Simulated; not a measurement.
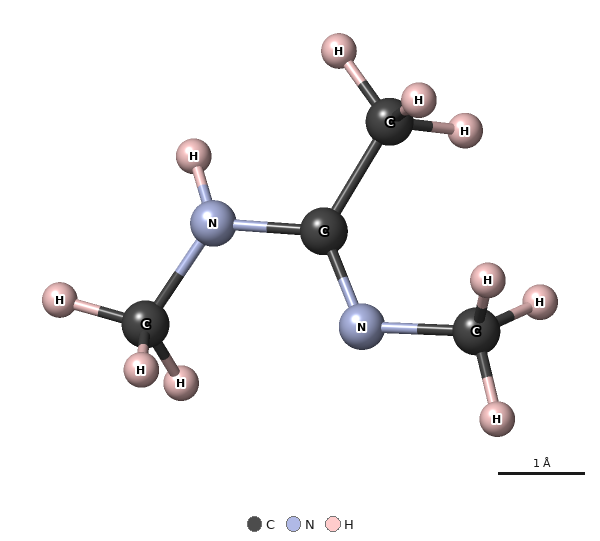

**Figure 1.** The structure as given in the input (ball-and-stick view, seen at a tilt).

# Run report: C$_{4}$H$_{10}$N$_{2}$, molecular dynamics (part 1 of 2)

C$_{4}$H$_{10}$N$_{2}$, computed with UKS revPBE/6-31G*.

The geometry comes from this level: PBE0-D4/def2-TZVP.

**The input**
```yaml
crystal:
  periodic: [false, false, false]
  atoms:
    - {symbol: C, position_ang: [0.100812, -1.976749, 0.883345]}
    - {symbol: N, position_ang: [-0.471698, -0.687478, 0.599838]}
    - {symbol: C, position_ang: [0.193856, 0.124513, -0.122121]}
    - {symbol: C, position_ang: [1.530758, -0.159187, -0.746661]}
    - {symbol: N, position_ang: [-0.296080, 1.382192, -0.343352]}
    - {symbol: C, position_ang: [-1.627261, 1.726560, 0.080808]}
    - {symbol: H, position_ang: [-0.609462, -2.565034, 1.466524]}
    - {symbol: H, position_ang: [0.335900, -2.553853, -0.022461]}
    - {symbol: H, position_ang: [1.026948, -1.910073, 1.471994]}
    - {symbol: H, position_ang: [1.913168, 0.691291, -1.312142]}
    - {symbol: H, position_ang: [1.462882, -1.021225, -1.414499]}
    - {symbol: H, position_ang: [2.260950, -0.409450, 0.026587]}
    - {symbol: H, position_ang: [0.081577, 1.878515, -1.129779]}
    - {symbol: H, position_ang: [-2.391768, 1.105579, -0.400016]}
    - {symbol: H, position_ang: [-1.812616, 2.775972, -0.150599]}
    - {symbol: H, position_ang: [-1.720564, 1.575927, 1.156935]}
basis:
  gaussian: {orbitals: "6-31G*"}
magnetization: {spin_polarized: true, initial_magnetization: 0}
hamiltonian: {xc: {name: revPBE}}
md: {timestep: 0.5 fs, n_steps: 20, ensemble: nve, temperature: 500, initial_velocities: maxwell_boltzmann, seed: 905}
```

Hardware: 4 threads of AMD EPYC, 15 GiB of memory available, shared host.

Launch command:
```bash
dft run in.yaml --threads 4 --pin off --events-out ev --progress --plain --max-ram 11315MiB
```

**Output**
```
Functional definition: revPBE
  name "revPBE"
  cite "Zhang & Yang, Phys. Rev. Lett. 80, 890 (1998) doi:10.1103/PhysRevLett.80.890"
  cite "Perdew, Burke & Ernzerhof, Phys. Rev. Lett. 77, 3865 (1996) doi:10.1103/PhysRevLett.77.3865"
  parameter kappa = 1.245
  parameter beta = 0.06672455060314922
  exchange = pbe_x(kappa = kappa, mu = beta*pi^2/3)
  correlation = pbe_c(beta = beta)
1468 factors; their error is unknown
mean field evaluation 1: about -7275.8628 eV, gradient 5.3e1 eV
mean field evaluation 2: about -7256.1234 eV, gradient 8.1e1 eV
mean field evaluation 4: about -7288.4727 eV, gradient 6.2e0 eV
mean field evaluation 8: about -7288.6265 eV, gradient 1.6e-1 eV
mean field evaluation 16: about -7288.5206 eV, gradient 3.4e-4 eV
mean field -7288.52056394 eV, -267.8481903883 hartree, gradient 3.9e-5 eV, S^2 0.000000; 0 other end points of the search recorded, 0 dependent functions left out
the calculation of the forces begins
reference -7288.52059520 eV, -267.8481915369 hartree; 24, 24 occupied and 86, 86 virtual orbitals, 1468 factors
md step     0: t =     0.00 fs  T =   500.0 K  F+E_penalty+E_count = -7288.52056394 eV  E_kin = 0.904820 eV  conserved = -7287.61574395 eV  (33 SCF iters)
these checks for a lower state are left out or cut short: starts, cluster_reference, orbital_swaps, neighbouring_geometries, increment
1468 factors; their error is unknown
mean field -7288.51932405 eV, -267.8481448229 hartree, gradient 1.2e-5 eV, S^2 0.000000; 0 other end points of the search recorded, 0 dependent functions left out
[... from here on the field's lines of each further geometry are left out, up to the last ...]
md step     1: t =     0.50 fs  T =   499.5 K  F+E_penalty+E_count = -7288.51932405 eV  E_kin = 0.903904 eV  conserved = -7287.61541962 eV  (34 SCF iters)
md step     2: t =     1.00 fs  T =   479.0 K  F+E_penalty+E_count = -7288.48146460 eV  E_kin = 0.866888 eV  conserved = -7287.61457696 eV  (34 SCF iters)
md step     3: t =     1.50 fs  T =   445.2 K  F+E_penalty+E_count = -7288.41921805 eV  E_kin = 0.805600 eV  conserved = -7287.61361805 eV  (34 SCF iters)
md step     4: t =     2.00 fs  T =   405.8 K  F+E_penalty+E_count = -7288.34721731 eV  E_kin = 0.734407 eV  conserved = -7287.61281067 eV  (34 SCF iters)
md step     5: t =     2.50 fs  T =   368.0 K  F+E_penalty+E_count = -7288.27813709 eV  E_kin = 0.665863 eV  conserved = -7287.61227413 eV  (34 SCF iters)
md step     6: t =     3.00 fs  T =   336.3 K  F+E_penalty+E_count = -7288.22057262 eV  E_kin = 0.608543 eV  conserved = -7287.61202984 eV  (34 SCF iters)
md step     7: t =     3.50 fs  T =   313.0 K  F+E_penalty+E_count = -7288.17849375 eV  E_kin = 0.566433 eV  conserved = -7287.61206120 eV  (34 SCF iters)
md step     8: t =     4.00 fs  T =   297.9 K  F+E_penalty+E_count = -7288.15143518 eV  E_kin = 0.539093 eV  conserved = -7287.61234197 eV  (34 SCF iters)
md step     9: t =     4.50 fs  T =   288.5 K  F+E_penalty+E_count = -7288.13498491 eV  E_kin = 0.522161 eV  conserved = -7287.61282399 eV  (33 SCF iters)
md step    10: t =     5.00 fs  T =   280.9 K  F+E_penalty+E_count = -7288.12176751 eV  E_kin = 0.508387 eV  conserved = -7287.61338011 eV  (34 SCF iters)
md step    11: t =     5.50 fs  T =   270.7 K  F+E_penalty+E_count = -7288.10368634 eV  E_kin = 0.489934 eV  conserved = -7287.61375255 eV  (34 SCF iters)
md step    12: t =     6.00 fs  T =   255.5 K  F+E_penalty+E_count = -7288.07601699 eV  E_kin = 0.462413 eV  conserved = -7287.61360387 eV  (34 SCF iters)
md step    13: t =     6.50 fs  T =   237.4 K  F+E_penalty+E_count = -7288.04230768 eV  E_kin = 0.429534 eV  conserved = -7287.61277325 eV  (35 SCF iters)
md step    14: t =     7.00 fs  T =   223.6 K  F+E_penalty+E_count = -7288.01617576 eV  E_kin = 0.404552 eV  conserved = -7287.61162329 eV  (34 SCF iters)
md step    15: t =     7.50 fs  T =   223.4 K  F+E_penalty+E_count = -7288.01533983 eV  E_kin = 0.404347 eV  conserved = -7287.61099261 eV  (34 SCF iters)
md step    16: t =     8.00 fs  T =   241.9 K  F+E_penalty+E_count = -7288.04922327 eV  E_kin = 0.437746 eV  conserved = -7287.61147705 eV  (35 SCF iters)
md step    17: t =     8.50 fs  T =   275.0 K  F+E_penalty+E_count = -7288.11043576 eV  E_kin = 0.497654 eV  conserved = -7287.61278223 eV  (35 SCF iters)
md step    18: t =     9.00 fs  T =   312.2 K  F+E_penalty+E_count = -7288.17893891 eV  E_kin = 0.564885 eV  conserved = -7287.61405345 eV  (35 SCF iters)
md step    19: t =     9.50 fs  T =   342.5 K  F+E_penalty+E_count = -7288.23446657 eV  E_kin = 0.619771 eV  conserved = -7287.61469556 eV  (36 SCF iters)
the calculation of the forces begins
reference -7288.26580959 eV, -267.8388283384 hartree; 24, 24 occupied and 86, 86 virtual orbitals, 1468 factors
1468 factors; their error is unknown
mean field evaluation 192: about -7288.3791 eV, gradient 1.3e-1 eV
mean field -7288.26577766 eV, -267.8388271652 hartree, gradient 4.1e-5 eV, S^2 0.000000; 1 other end points of the search recorded, 0 dependent functions left out
the calculation of the forces begins
reference -7288.26580959 eV, -267.8388283384 hartree; 24, 24 occupied and 86, 86 virtual orbitals, 1468 factors
md step    20: t =    10.00 fs  T =   359.8 K  F+E_penalty+E_count = -7288.26577766 eV  E_kin = 0.651105 eV  conserved = -7287.61467271 eV  (36 SCF iters)
```

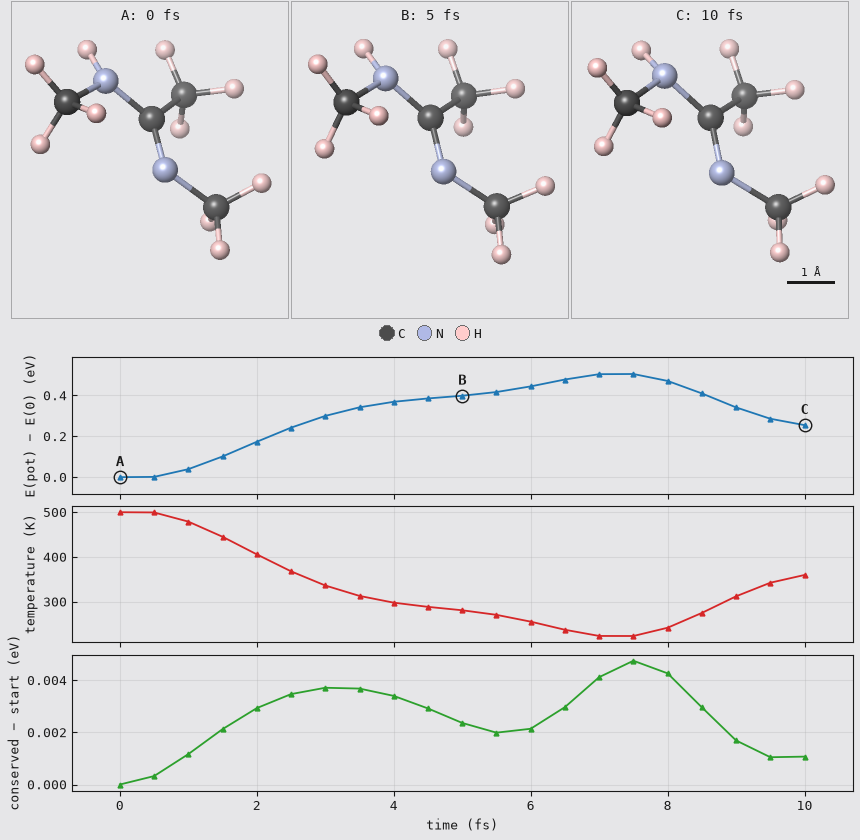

**Figure 2.** Frames of the molecular dynamics (ball-and-stick, seen at a tilt) above the curves, on which the letters mark them. The trajectory kept here has 21 frames over 10 fs. The temperature starts at 500 K, ranges from 223 to 500 K and averages 275 K over the second half. The potential energy ends 0.255 eV above its first value. The conserved quantity stays within 0.0048 eV. After an unweighted best fit of the last frame on the first, the root-mean-square displacement is 0.12 Å, and H15 has moved furthest (0.24 Å).

```
Total energy: -7288.26580959 eV, -267.8388283384 hartree
Atom 0 at     0.120285    -1.980815     0.948086 Å, force     0.194752    -0.184086    -0.791854 eV/Å
Atom 1 at    -0.537120    -0.727716     0.540055 Å, force     0.935889     1.357514     0.098625 eV/Å
Atom 2 at     0.189156     0.155649    -0.129981 Å, force     0.113020    -1.394644    -0.665890 eV/Å
Atom 3 at     1.552369    -0.201943    -0.769127 Å, force     0.322078     1.477280     0.750366 eV/Å
Atom 4 at    -0.250414     1.473377    -0.372932 Å, force    -1.126166    -0.692339     0.607745 eV/Å
Atom 5 at    -1.662241     1.720021     0.118709 Å, force     1.539317    -0.102782     0.197866 eV/Å
Atom 6 at    -0.604147    -2.629773     1.427242 Å, force    -0.587909    -0.144085     0.512186 eV/Å
Atom 7 at     0.464327    -2.594206     0.089012 Å, force     0.153739     0.104146    -0.223374 eV/Å
Atom 8 at     1.001206    -1.922506     1.629803 Å, force    -0.201065     0.467508    -0.062073 eV/Å
Atom 9 at     2.015193     0.654005    -1.297485 Å, force    -0.179784     0.034065    -0.035142 eV/Å
Atom 10 at     1.584499    -1.045953    -1.440029 Å, force    -0.518615    -0.698201    -0.468832 eV/Å
Atom 11 at     2.265518    -0.438523     0.030254 Å, force     0.167790    -0.117964     0.288575 eV/Å
Atom 12 at     0.030339     1.871386    -1.284563 Å, force    -0.290211    -0.232953     0.457294 eV/Å
Atom 13 at    -2.370573     1.038109    -0.342213 Å, force    -0.532589    -0.034051    -0.569650 eV/Å
Atom 14 at    -1.935359     2.778841     0.093847 Å, force     0.000308     0.182839    -0.456951 eV/Å
Atom 15 at    -1.646189     1.413133     1.166750 Å, force     0.009446    -0.022248     0.361111 eV/Å
Dipole moment:     0.218920     0.188741    -0.326520 e Å
```

**Trajectory as extended XYZ (Å, eV, eV/Å), 21 frames, from step=0 to step=20**
```
16
Properties=species:S:1:pos:R:3:forces:R:3 step=0 time_fs=0.0 energy=-7288.52056 temperature=500.0
C     0.1008   -1.9767    0.8833    0.0223  -0.1057   0.0509
N    -0.4717   -0.6875    0.5998   -1.1456  -0.4896   0.8114
C     0.1939    0.1245   -0.1221    0.6345   0.1809  -0.4683
C     1.5308   -0.1592   -0.7467    0.1988   0.0669  -0.1417
N    -0.2961    1.3822   -0.3434    0.0420   0.4539   0.1405
C    -1.6273    1.7266    0.0808   -0.2324   0.1403   0.0245
H    -0.6095   -2.5650    1.4665   -0.2732  -0.2646   0.2414
H     0.3359   -2.5539   -0.0225    0.1060  -0.2735  -0.3105
H     1.0269   -1.9101    1.4720    0.3576  -0.0371   0.2305
H     1.9132    0.6913   -1.3121    0.2293   0.2823  -0.2409
H     1.4629   -1.0212   -1.4145    0.0279  -0.3048  -0.2679
H     2.2609   -0.4094    0.0266    0.3118  -0.0830   0.2439
H     0.0816    1.8785   -1.1298    0.1772   0.3114  -0.4539
H    -2.3918    1.1056   -0.4000   -0.3258  -0.2157  -0.1696
H    -1.8126    2.7760   -0.1506   -0.0889   0.3903  -0.0811
H    -1.7206    1.5759    1.1569   -0.0416  -0.0523   0.3908
16
Properties=species:S:1:pos:R:3:forces:R:3 step=1 time_fs=0.5 energy=-7288.51932 temperature=499.5
C     0.1021   -1.9736    0.8870   -0.1639  -0.4174  -0.0249
N    -0.4739   -0.6904    0.5959   -1.1276  -0.3293   0.8043
C     0.1915    0.1292   -0.1213    0.8095  -0.2059  -0.5290
C     1.5302   -0.1612   -0.7475    0.2058  -0.2156  -0.1392
N    -0.2925    1.3842   -0.3443    0.1388   1.1359  -0.5275
C    -1.6294    1.7271    0.0814   -0.1524  -0.2029   0.1733
H    -0.6061   -2.5822    1.4596   -0.2522  -0.0912   0.2367
H     0.3374   -2.5638   -0.0109    0.1478  -0.1970  -0.3761
H     1.0223   -1.9197    1.4772    0.4798   0.0549   0.3142
H     1.9178    0.6836   -1.3074    0.2757   0.4532  -0.3447
H     1.4792   -1.0288   -1.4224   -0.0555  -0.1042  -0.0898
H     2.2635   -0.4111    0.0247    0.2611  -0.0754   0.2499
H     0.0863    1.8904   -1.1530   -0.1819  -0.2140   0.3202
H    -2.3901    1.0893   -0.3931   -0.2471  -0.0440  -0.1571
H    -1.8155    2.7758   -0.1247   -0.1443   0.5339  -0.2292
H    -1.7210    1.5702    1.1594    0.0064  -0.0809   0.3190
16
Properties=species:S:1:pos:R:3:forces:R:3 step=2 time_fs=1.0 energy=-7288.48146 temperature=479.0
C     0.1033   -1.9705    0.8907   -0.3248  -0.7562  -0.0902
N    -0.4764   -0.6935    0.5922   -1.0939  -0.1607   0.7835
C     0.1893    0.1339   -0.1207    0.9648  -0.5915  -0.5762
C     1.5298   -0.1632   -0.7484    0.2527  -0.4698  -0.1460
N    -0.2889    1.3865   -0.3453    0.1624   1.7137  -1.0608
C    -1.6316    1.7276    0.0820   -0.0961  -0.5072   0.3151
H    -0.6034   -2.5996    1.4533   -0.2113   0.0985   0.2177
H     0.3393   -2.5741   -0.0002    0.1814  -0.1020  -0.4112
H     1.0188   -1.9291    1.4832    0.5620   0.1406   0.3736
H     1.9231    0.6770   -1.3036    0.3054   0.5846  -0.4219
H     1.4955   -1.0366   -1.4306   -0.1412   0.0981   0.0898
H     2.2667   -0.4130    0.0234    0.1915  -0.0625   0.2348
H     0.0906    1.9018   -1.1756   -0.4636  -0.6452   0.9603
H    -2.3890    1.0728   -0.3866   -0.1551   0.1406  -0.1346
H    -1.8188    2.7768   -0.0994   -0.1893   0.6231  -0.3569
H    -1.7215    1.5643    1.1627    0.0551  -0.1039   0.2230
16
Properties=species:S:1:pos:R:3:forces:R:3 step=3 time_fs=1.5 energy=-7288.41922 temperature=445.2
C     0.1044   -1.9675    0.8943   -0.4414  -1.1085  -0.1432
N    -0.4790   -0.6965    0.5885   -1.0450   0.0131   0.7514
C     0.1874    0.1384   -0.1201    1.0970  -0.9639  -0.6106
C     1.5293   -0.1653   -0.7493    0.3415  -0.6644  -0.1625
N    -0.2853    1.3890   -0.3464    0.1112   2.1632  -1.4357
C    -1.6338    1.7280    0.0827   -0.0565  -0.7443   0.4467
H    -0.6012   -2.6168    1.4474   -0.1595   0.2942   0.1917
H     0.3415   -2.5848    0.0096    0.2068   0.0085  -0.4174
H     1.0166   -1.9382    1.4901    0.5940   0.2194   0.4015
H     1.9291    0.6718   -1.3007    0.3116   0.6621  -0.4634
H     1.5114   -1.0442   -1.4385   -0.2284   0.2853   0.2572
H     2.2704   -0.4150    0.0227    0.1078  -0.0450   0.2026
H     0.0938    1.9116   -1.1958   -0.6613  -0.9669   1.4405
H    -2.3883    1.0567   -0.3803   -0.0603   0.3267  -0.1087
H    -1.8225    2.7794   -0.0749   -0.2200   0.6416  -0.4623
H    -1.7218    1.5581    1.1665    0.1027  -0.1210   0.1122
16
Properties=species:S:1:pos:R:3:forces:R:3 step=4 time_fs=2.0 energy=-7288.34722 temperature=405.8
C     0.1055   -1.9648    0.8979   -0.5020  -1.4590  -0.1823
N    -0.4818   -0.6996    0.5850   -0.9817   0.1889   0.7104
C     0.1856    0.1428   -0.1196    1.2032  -1.3122  -0.6334
C     1.5290   -0.1675   -0.7502    0.4693  -0.7781  -0.1888
N    -0.2817    1.3919   -0.3479   -0.0032   2.4789  -1.6569
C    -1.6361    1.7282    0.0835   -0.0263  -0.8955   0.5669
H    -0.5994   -2.6332    1.4421   -0.1054   0.4853   0.1655
H     0.3443   -2.5954    0.0183    0.2245   0.1298  -0.3992
H     1.0158   -1.9468    1.4980    0.5715   0.2915   0.3938
H     1.9358    0.6681   -1.2990    0.2900   0.6778  -0.4643
H     1.5267   -1.0511   -1.4458   -0.3151   0.4444   0.4018
H     2.2743   -0.4171    0.0224    0.0158  -0.0242   0.1585
H     0.0954    1.9191   -1.2125   -0.7814  -1.1817   1.7637
H    -2.3878    1.0414   -0.3744    0.0279   0.5034  -0.0852
H    -1.8268    2.7834   -0.0516   -0.2345   0.5828  -0.5466
H    -1.7219    1.5516    1.1706    0.1474  -0.1320  -0.0039
16
Properties=species:S:1:pos:R:3:forces:R:3 step=5 time_fs=2.5 energy=-7288.27814 temperature=368.0
C     0.1064   -1.9624    0.9015   -0.5031  -1.7924  -0.2074
N    -0.4848   -0.7026    0.5817   -0.9049   0.3636   0.6632
C     0.1841    0.1469   -0.1193    1.2816  -1.6267  -0.6462
C     1.5287   -0.1699   -0.7511    0.6286  -0.8013  -0.2233
N    -0.2780    1.3952   -0.3496   -0.1664   2.6626  -1.7376
C    -1.6383    1.7283    0.0843    0.0016  -0.9549   0.6755
H    -0.5978   -2.6485    1.4371   -0.0561   0.6619   0.1441
H     0.3476   -2.6056    0.0260    0.2358   0.2560  -0.3626
H     1.0164   -1.9547    1.5068    0.4969   0.3571   0.3511
H     1.9433    0.6661   -1.2983    0.2398   0.6315  -0.4248
H     1.5413   -1.0569   -1.4521   -0.3990   0.5669   0.5160
H     2.2783   -0.4193    0.0225   -0.0778  -0.0016   0.1081
H     0.0951    1.9238   -1.2251   -0.8337  -1.2984   1.9416
H    -2.3872    1.0273   -0.3686    0.1019   0.6612  -0.0688
H    -1.8316    2.7889   -0.0295   -0.2329   0.4516  -0.6130
H    -1.7217    1.5449    1.1746    0.1878  -0.1372  -0.1161
16
Properties=species:S:1:pos:R:3:forces:R:3 step=6 time_fs=3.0 energy=-7288.22057 temperature=336.3
C     0.1073   -1.9603    0.9050   -0.4495  -2.0937  -0.2202
N    -0.4879   -0.7055    0.5784   -0.8157   0.5343   0.6120
C     0.1828    0.1506   -0.1191    1.3314  -1.8996  -0.6509
C     1.5286   -0.1724   -0.7522    0.8076  -0.7355  -0.2616
N    -0.2744    1.3990   -0.3516   -0.3670   2.7161  -1.6878
C    -1.6405    1.7281    0.0854    0.0342  -0.9288   0.7727
H    -0.5964   -2.6622    1.4325   -0.0171   0.8159   0.1310
H     0.3515   -2.6153    0.0329    0.2419   0.3805  -0.3142
H     1.0182   -1.9618    1.5164    0.3789   0.4168   0.2781
H     1.9513    0.6656   -1.2987    0.1641   0.5313  -0.3504
H     1.5550   -1.0614   -1.4573   -0.4779   0.6475   0.5954
H     2.2821   -0.4215    0.0229   -0.1668   0.0211   0.0573
H     0.0929    1.9253   -1.2329   -0.8258  -1.3241   1.9834
H    -2.3863    1.0148   -0.3630    0.1563   0.7925  -0.0626
H    -1.8370    2.7955   -0.0089   -0.2172   0.2629  -0.6654
H    -1.7210    1.5378    1.1784    0.2227  -0.1369  -0.2166
```

The run behind this (16 atoms in its input) needed 17 s (wall time) on 4 threads of AMD EPYC 9R45. The machine was shared, and the program was a development build.
